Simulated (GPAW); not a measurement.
# Near-edge structure at the O K edge of Ag2O3 (Pn-3m), part 2 of 3

What does one-electron theory with a core hole give for the O K edge of Ag2O3 (Pn-3m)?

GPAW 26.7.0; X-ray absorption from dipole matrix elements to empty bands, plane-wave PAW PBE.

So far. Step 2 (Ground state of the crystal): The mesh shows no gap, so the system is treated as a metal and the core electron is put at the Fermi level (neutral cell). Step 3 (Spectrum without a core hole, O atom 5): Main maxima below 24 eV (height): 0.4 eV (7.00), 4.9 eV (0.97), 8.7 eV (1.54) and 16.5 eV (1.23). A K edge sees empty p states on the absorber.

### 5. Spectrum with XCH, O atom 5

The holes are 6.9 Å apart. In GPAW the data set carries the hole's charge, so charge=0 means a charged cell and charge=-1 a neutral one. The excited electron is kept in the cell, where it fills the lowest empty states and screens the hole. After the field has converged, empty bands are computed with the density fixed and the dipole matrix elements are summed.

Input file xas.py:

```python
import numpy as np
from ase import Atoms
from ase.parallel import parprint, paropen
from gpaw import GPAW, PW, FermiDirac, Mixer, MixerDif, setup_paths
from gpaw.test import gen
setup_paths.insert(0, '.')
gen('O', name='fch1s', xcname='PBE', corehole=(1, 0, 1), write_xml=True)
from gpaw.mpi import world
world.barrier()

atoms = Atoms('Ag8O12',
    cell=[[4.904, 0, 4.904],
     [0, 4.904, 4.904],
     [0, -4.904, 4.904]],
    scaled_positions=[[0.75, 0.125, 0.875],
     [0.75, 0.625, 0.375],
     [0.75, 0.125, 0.375],
     [0.75, 0.625, 0.875],
     [0.25, 0.625, 0.875],
     [0.25, 0.125, 0.375],
     [0.25, 0.125, 0.875],
     [0.25, 0.625, 0.375],
     [0, 0.25, 0.25],
     [0, 0.75, 0.75],
     [0, 0.5, 0],
     [0, 0, 0.5],
     [0.5, 0, 0.5],
     [0.5, 0.5, 0],
     [0, 0.25, 0.75],
     [0, 0.75, 0.25],
     [0.5, 0, 0],
     [0.5, 0.5, 0.5],
     [0.5, 0.75, 0.75],
     [0.5, 0.25, 0.25]],
    pbc=True)
atoms.calc = calc = GPAW(legacy_gpaw=True, mode=PW(500), xc='PBE', setups={8: 'fch1s'},
    kpts={'size': (4, 4, 4), 'gamma': True}, occupations=FermiDirac(0.1),
    charge=-1, mixer=Mixer(0.1, 5, 50), maxiter=150,
    convergence={'density': 0.0001}, txt='scf.txt')
energy = atoms.get_potential_energy() + calc.get_reference_energy()
ef = calc.get_fermi_level()
out = dict(energy=energy, fermi=ef, forces=atoms.get_forces().tolist())
parprint(f'all-electron energy {energy:.4f} eV, Fermi level {ef:.4f} eV')
ev = np.array([[calc.get_eigenvalues(k, s) for k in range(len(calc.get_ibz_k_points()))] for s in range(calc.get_number_of_spins())])
out['homo'], out['lumo'], out['counts'] = ev[ev < ef].max(), ev[ev > ef].min(), sorted(set((ev < ef).sum((0, 2)).tolist()))
out['filled'] = (ev[:, 0] < ef).sum(1).tolist()

from ase.units import Ha
from gpaw.xas import dipole_matrix_elements
nb = int(calc.get_number_of_electrons() / 2) + 143
top, nb = nb, nb + 8 + nb // 12
nscf = calc.fixed_density(kpts={'size': (4, 4, 4), 'gamma': True}, nbands=nb,
    convergence={'bands': top, 'eigenstates': 1e-5}, maxiter=60, txt='nscf.txt')
cell = atoms.cell.array
ops = [cell.T @ U.T @ np.linalg.inv(cell.T) for U in nscf.wfs.kd.symmetry.op_scc]
E = np.arange(-6, 34, 0.1)
fwhm = np.interp(E, [4, 25], [0.9, 3.5])
Y, X, zero, highest = 0, 0, 1e9, 1e9
for spin in range(nscf.get_number_of_spins()):
    wfs = nscf.wfs
    A = dipole_matrix_elements(wfs.setups[8])
    eps = np.zeros((wfs.kd.nibzkpts, nb))
    d = np.zeros((3, A.shape[1], wfs.kd.nibzkpts, nb), complex)
    for kpt in wfs.kpt_u:
        if kpt.s == spin and 8 in kpt.P_ani:
            eps[kpt.k] = kpt.eps_n * Ha
            d[:, :, kpt.k] = (kpt.weight * wfs.nspins / 2) ** 0.5 * np.inner(A, kpt.P_ani[8])
    world.sum(eps)
    world.sum(d)
    T = np.einsum('amkn,bmkn->abkn', d, d.conj()).real
    T = sum(np.einsum('ai,ijkn,bj->abkn', R, T, R) for R in ops) / len(ops)
    empty = eps > ef
    zero, highest = min(zero, eps[empty].min()), min(highest, eps[:, top - 1].min())
    lines = [(eps, T, empty)] if spin == 0 else lines + [(eps, T, empty)]
for eps, T, empty in lines:
    f = np.einsum('aakn->akn', T).reshape(3, -1)
    x = eps.ravel() - zero
    w = np.interp(x, E, fwhm) / 2.35482
    g = np.exp(-0.5 * ((E[:, None] - x) / w) ** 2) / (w * (2 * np.pi) ** 0.5)
    Y = Y + (f * empty.ravel()) @ g.T
    X = X + (f * ~empty.ravel()) @ g.T
out.update(E=E.round(2).tolist(), xas=Y.tolist(), xes=X.tolist(), zero=zero, valid=highest - zero, nk=len(eps), nb=nb)
for i in range(0, len(E), 10):
    parprint(f'{E[i]:7.2f}', *(f'{v:10.3e}' for v in Y[:, i]))
import json
with paropen('out.json', 'w') as f:
    json.dump(out, f)
```

Started as:

```console
$ OMP_NUM_THREADS=1 mpirun -n 4 gpaw python xas.py
```

Numbers of over 12 decimals in the logs are rounded to 6 here.

The program printed:

```text
Input parameters:
  charge: -1
  convergence: {density: 0.0001}
  kpts: {gamma: True,
         size: (4, 4, 4)}
  maxiter: 150
  mixer: {backend: pulay,
          beta: 0.1,
          method: separate,
          nmaxold: 5,
          weight: 50}
  mode: {ecut: 500.0,
         name: pw}
  occupations: {fixmagmom: False,
                name: fermi-dirac,
                width: 0.1}
  setups: {8: fch1s}
  xc: PBE

Initialize ...

[... PAW data sets ...]

Reference energy: -1180718.039511  # eV

Spin-paired calculation

[... convergence settings ...]
Symmetries present (total): 4
  [... symmetry matrices ...]

64 k-points: 4 x 4 x 4 Monkhorst-Pack grid + [1/8,1/8,1/8]
18 k-points in the irreducible part of the Brillouin zone
       k-points in crystal coordinates                weights
   0:     0.00000000    0.00000000    0.00000000          1/64
   1:     0.25000000   -0.25000000   -0.25000000          2/64
   2:     0.25000000   -0.25000000    0.25000000          2/64
   3:     0.25000000    0.00000000    0.00000000          4/64
   4:     0.25000000    0.00000000    0.25000000          4/64
   5:     0.25000000    0.25000000   -0.25000000          2/64
   6:     0.25000000    0.25000000    0.00000000          4/64
   7:     0.25000000    0.25000000    0.25000000          2/64
   8:     0.50000000    0.00000000    0.00000000          2/64
   9:     0.50000000    0.00000000    0.25000000          8/64
          ...
  17:     0.50000000    0.50000000    0.50000000          1/64

Wave functions: Plane wave expansion
  Cutoff energy: 500.000 eV
  Number of coefficients (min, max): 5961, 6008
  Pulay-stress correction: 0.000000 eV/Ang^3 (de/decut=0.000000)
  Using FFTW library
  Wavefunction extrapolation:
    Improved wavefunction reuse through dual PAW basis

Occupation numbers: Fermi-Dirac:
  width: 0.1000  # eV

Eigensolver
   Davidson(niter=2)

Densities:
  Coarse grid: 36*36*36 grid
  Fine grid: 72*72*72 grid
  Total Charge: 0.000000

Density mixing:
  Method: separate
  Backend: pulay
  Linear mixing parameter: 0.1
  old densities: 5
  Width of damping distribution: 1.1
  Damping of long wavelength oscillations: 50

[... Hamiltonian set-up ...]
Number of atoms: 20
Number of atomic orbitals: 144
Number of bands in calculation: 130
Number of valence electrons: 209
Bands to converge: occupied

... initialized

Initializing position-dependent things.

Density initialized from atomic densities
Creating initial wave functions:
  130 bands from LCAO basis set

               O  Ag
                   Ag

         O  Ag O
             Ag Ag
           O     O
               O  Ag
          Ag
        O  O  O
         O  Ag O

        O

Atomic positions and initial magnetic moments

Positions:
   0 Ag     3.678000   -3.678000    8.582000    ( 0.0000,  0.0000,  0.0000)
   1 Ag     3.678000    1.226000    8.582000    ( 0.0000,  0.0000,  0.0000)
   2 Ag     3.678000   -1.226000    6.130000    ( 0.0000,  0.0000,  0.0000)
   3 Ag     3.678000   -1.226000   11.034000    ( 0.0000,  0.0000,  0.0000)
   4 Ag     1.226000   -1.226000    8.582000    ( 0.0000,  0.0000,  0.0000)
   5 Ag     1.226000   -1.226000    3.678000    ( 0.0000,  0.0000,  0.0000)
   6 Ag     1.226000   -3.678000    6.130000    ( 0.0000,  0.0000,  0.0000)
[...]
17 O      2.452000    0.000000    7.356000    ( 0.0000,  0.0000,  0.0000)
  18 O      2.452000    0.000000    9.808000    ( 0.0000,  0.0000,  0.0000)
  19 O      2.452000    0.000000    4.904000    ( 0.0000,  0.0000,  0.0000)

Unit cell:
           periodic     x           y           z      points  spacing
  1. axis:    yes    4.904000    0.000000    4.904000    36     0.1362
  2. axis:    yes    0.000000    4.904000    4.904000    36     0.1573
  3. axis:    yes    0.000000   -4.904000    4.904000    36     0.1573

  Lengths:   6.935303   6.935303   6.935303
  Angles:   90.000000  60.000000  60.000000

Effective grid spacing dv^(1/3) = 0.1716

iter:   1  -131.372423
iter:   2  -110.360192   -1.02  -1.11
iter:   3  -101.819808   -1.33  -1.25
iter:   4   -95.744278   -1.62  -1.40
iter:   5   -94.212336   -1.78  -1.55
iter:   6   -93.434754   -3.03  -1.59
iter:   7   -92.893631   -2.71  -1.69
iter:   8   -92.783834   -3.29  -1.86
iter:   9   -92.710154   -3.36  -2.07
iter:  10   -92.705216c  -4.10  -2.39
iter:  11   -92.701045c  -4.50  -2.69
iter:  12   -92.700496c  -5.53  -2.92
iter:  13   -92.699546c  -4.87  -2.99
iter:  14   -92.699610c  -5.43  -3.31
iter:  15   -92.699618c  -6.60  -3.61
iter:  16   -92.699629c  -6.79  -3.75
iter:  17   -92.699638c  -6.92  -3.95
iter:  18   -92.699642c  -7.50c -4.11c

Converged after 18 iterations.

Dipole moment: (0.000000, -34.241141, -0.128436) |e|*Ang

Energy contributions relative to reference atoms: (reference = -1180718.039511)

Kinetic:       +151.554562
Potential:     -148.255339
External:        +0.000000
XC:             -96.658118
Entropy (-ST):   -0.509553
Local:           +0.914029
SIC:             +0.000000
--------------------------
Free energy:    -92.954418
Extrapolated:   -92.699642

Showing only first 2 kpts
 Kpt  Band  Eigenvalues  Occupancy
  0   102      6.70383    0.10129
  0   103      6.70410    0.10104
  0   104      7.06472    0.00289
  0   105      7.06485    0.00288

  1   102      6.21364    1.75543
  1   103      6.23081    1.71613
  1   104      6.25950    1.63883
[...]
Fermi level: 6.41074

No gap
No difference between direct/indirect transitions

Forces in eV/Ang:
  0 Ag    0.01978   -0.01978    0.01475
  1 Ag   -0.65354    0.65354    0.58526
  2 Ag   -0.65354   -0.65354   -0.58526
  3 Ag    0.01978    0.01978   -0.01475
  4 Ag   -0.01978    0.01978    0.01475
  5 Ag    0.65354   -0.65354    0.58526
  6 Ag    0.65354    0.65354   -0.58526
[...]
17 O     0.27094    0.00000   -0.00000
 18 O     0.00000    0.02205    0.00000
 19 O    -0.00000   -0.02205    0.00000
Scalar-relativistic atomic PBE calculation for O (Oxygen, Z=8)
Core hole in 1s state (1s occupation: 1.0)
300 radial gridpoints.
|------------------------------------------------|
|------------------------------------------------|
[... the atom generator's iteration count ...]

Energy contributions:
-------------------------
Kinetic:      +54.482386
XC:            -6.221029
Potential:   -102.872811
-------------------------
Total:        -54.611454

state      eigenvalue         ekin         rmax
-----------------------------------------------
1s^1.0 :   -21.894578    30.998381        0.126
2s^2.0 :    -1.608483     4.112072        0.796
2p^4.0 :    -1.062351     3.814965        0.685
-----------------------------------------------
(units: Bohr and Hartree)

Generating PAW setup
Kinetic energy of the core from tauc = 31.023928
Cutoffs:
rc(s)=1.300
rc(p)=1.130
rc(d)=1.170
rc(vbar)=1.300
rc(comp)=1.260
rc(nct)=1.300

Kinetic energy of the core states: 30.998381
Charge: 1.0
Core electrons: 1.0
Valence electrons: 6.0
Pseudo-core charge: 0.000187
Shape function alpha=6.299
Pseudo-electron charge 5.288669
state    eigenvalue         norm
--------------------------------
2s(2) :    -1.608483     1.066038
*s    :    -0.608483
2p(4) :    -1.062351     0.789101
*p    :    -0.062351
*d    :     0.000000
--------------------------------

Diagonalizing with gridspacing h=0.050

state   all-electron     PAW
-------------------------------
2s:      -1.608483    -1.609927
2p:      -1.062351    -1.068630
*d:                   -0.061610
*f:                   -0.013338
-------------------------------
all-electron energy -1180810.7392 eV, Fermi level 6.4107 eV
[...]
31.00  2.715e-05  2.715e-05  3.304e-05
  32.00  2.890e-05  2.890e-05  3.554e-05
  33.00  3.121e-05  3.121e-05  4.135e-05
```

It took 6.9 min on 4 MPI ranks of Arm Neoverse V2, shared host; peak memory 0.69 GiB; 27 min of CPU time.

The O K spectrum, O atom 5, excited-electron core hole (neutral cell) (energy from the lowest empty level; intensity scaled to a mean of 1 over the first 20 eV):

```tsv
E (eV)	intensity
-2.0	0.00
-0.5	0.84
1.0	0.49
2.5	0.01
4.0	0.59
5.5	0.62
7.0	0.85
8.5	1.88
10.0	0.88
11.5	0.78
13.0	1.07
14.5	1.29
16.0	1.58
17.5	1.18
19.0	0.87
20.5	0.76
22.0	0.89
23.5	1.30
25.0	1.38
26.5	1.16
28.0	0.85
29.5	0.62
31.0	0.56
```

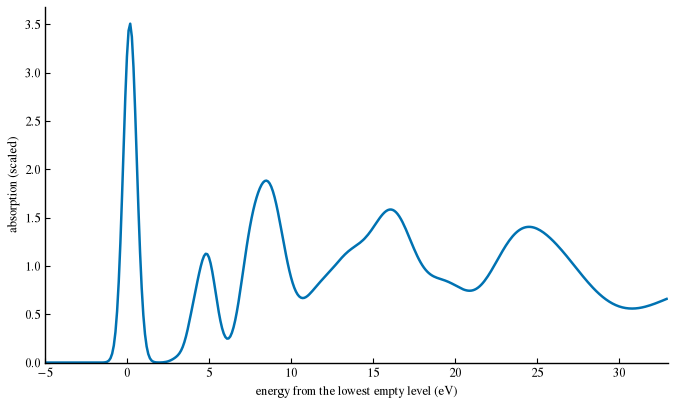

The O K edge, O atom 5, excited-electron core hole (neutral cell): main maxima at 0.2, 8.5 and 16.1 eV.

Main maxima below 24 eV (height): 0.2 eV (3.51), 4.8 eV (1.13), 8.5 eV (1.88) and 16.1 eV (1.58). 

The total-energy difference is 536.92 eV. One term is added: -8.91 eV, since the hole is spin-paired here and a spin-polarised one costs that much less in the free atom (computed apart). The photon energy is then 528.01 eV. The functional leaves an error of a few eV in such absolute values.

### 6. Spectrum with HCH, O atom 5

The holes are 6.9 Å apart. The data set carries half a charge, which charge=0 leaves uncompensated but for the background. Half a hole is Slater's transition state, a compromise that weakens the attraction. After the field has converged, empty bands are computed with the density fixed and the dipole matrix elements are summed.

Changed against the first core-hole run: core hole from full to half.

Changes to xas.py since step 5:

```diff
@@ -6,3 +6,3 @@
 setup_paths.insert(0, '.')
-gen('O', name='fch1s', xcname='PBE', corehole=(1, 0, 1), write_xml=True)
+gen('O', name='hch1s', xcname='PBE', corehole=(1, 0, 0.5), write_xml=True)
 from gpaw.mpi import world
@@ -35,5 +35,5 @@
     pbc=True)
-atoms.calc = calc = GPAW(legacy_gpaw=True, mode=PW(500), xc='PBE', setups={8: 'fch1s'},
+atoms.calc = calc = GPAW(legacy_gpaw=True, mode=PW(500), xc='PBE', setups={8: 'hch1s'},
     kpts={'size': (4, 4, 4), 'gamma': True}, occupations=FermiDirac(0.1),
-    charge=-1, mixer=Mixer(0.1, 5, 50), maxiter=150,
+    charge=0, mixer=Mixer(0.1, 5, 50), maxiter=150,
     convergence={'density': 0.0001}, txt='scf.txt')
```

The program printed:

```text
Input parameters:
  convergence: {density: 0.0001}
  kpts: {gamma: True,
         size: (4, 4, 4)}
  maxiter: 150
  mixer: {backend: pulay,
          beta: 0.1,
          method: separate,
          nmaxold: 5,
          weight: 50}
  mode: {ecut: 500.0,
         name: pw}
  occupations: {fixmagmom: False,
                name: fermi-dirac,
                width: 0.1}
  setups: {8: hch1s}
  xc: PBE

Initialize ...

[...]
*p    :     0.337816
*d    :     0.000000
--------------------------------

Diagonalizing with gridspacing h=0.050

state   all-electron     PAW
-------------------------------
2s:      -1.217503    -1.218782
2p:      -0.662184    -0.667169
*d:                    0.000469
*f:                    0.033675
-------------------------------
all-electron energy -1181089.9325 eV, Fermi level 6.3202 eV
[...]
32.00  3.127e-05  3.127e-05  3.724e-05
  33.00  3.353e-05  3.353e-05  4.231e-05
[key lines of the parts left out:]
Converged after 18 iterations.
Dipole moment: (0.000000, -34.420071, -0.008112) |e|*Ang
Free energy:    -84.568711
Fermi level: 6.32022
```

Run time: 6.8 min. Hardware: 4 MPI ranks; peak memory 0.69 GiB; 27 min of CPU time.

```tsv
E (eV)	first run	this run
-2.0	0.00	0.00
-1.0	0.05	0.04
0.0	3.17	4.56
1.0	0.49	1.49
2.0	0.00	0.00
3.0	0.06	0.04
4.0	0.59	0.38
5.0	1.09	1.02
6.0	0.26	0.36
7.0	0.85	0.52
8.0	1.76	1.36
9.0	1.71	1.65
10.0	0.88	0.98
11.0	0.69	0.58
12.0	0.88	0.70
13.0	1.07	0.87
14.0	1.21	1.01
15.0	1.39	1.13
16.0	1.58	1.33
17.0	1.38	1.29
18.0	1.01	0.98
19.0	0.87	0.80
20.0	0.80	0.72
21.0	0.74	0.63
22.0	0.89	0.68
23.0	1.18	0.91
24.0	1.38	1.13
25.0	1.38	1.20
26.0	1.26	1.14
27.0	1.06	1.00
28.0	0.85	0.81
29.0	0.68	0.64
30.0	0.58	0.52
31.0	0.56	0.47
32.0	0.60	0.49
```

The scaled spectrum changes by 42 % r.m.s. The highest intensity below 16 eV goes from 0.2 eV (3.51) to 0.3 eV (5.98).

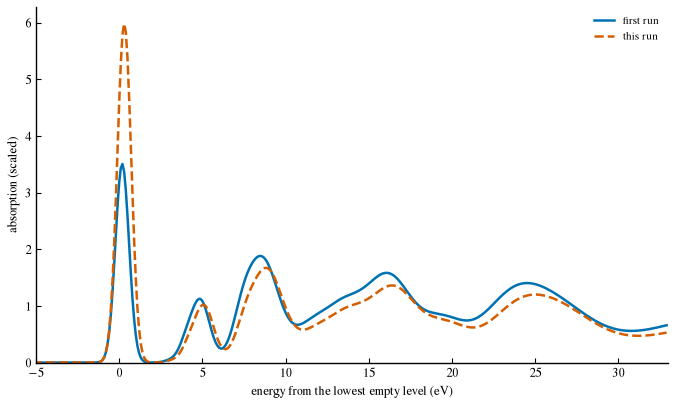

The effect of the change (core hole from full to half).

(Part 2 of 3 ends here.)

[Banner, clock and machine lines of the logs are left out without a mark of their own.]

[Logs are printed without paths, hosts, clocks, repeated set-up lines and the standing remarks that a program may print on its own settings, such as how far it seeks lower states.]

[Hosts, paths, dates, database ids (printed as entryN), source tags and the programs' standing remarks are cut or masked in the printed files.]

[Lists of maxima count a maximum above −3 eV only where it reaches 4 % of the highest in the window and stands out from its surroundings by 2 % of it (1.5 % where it reaches 55 %); shoulders and weaker maxima are passed over, and of the rest the first, up to two pre-edge ones and the few strongest are named.]
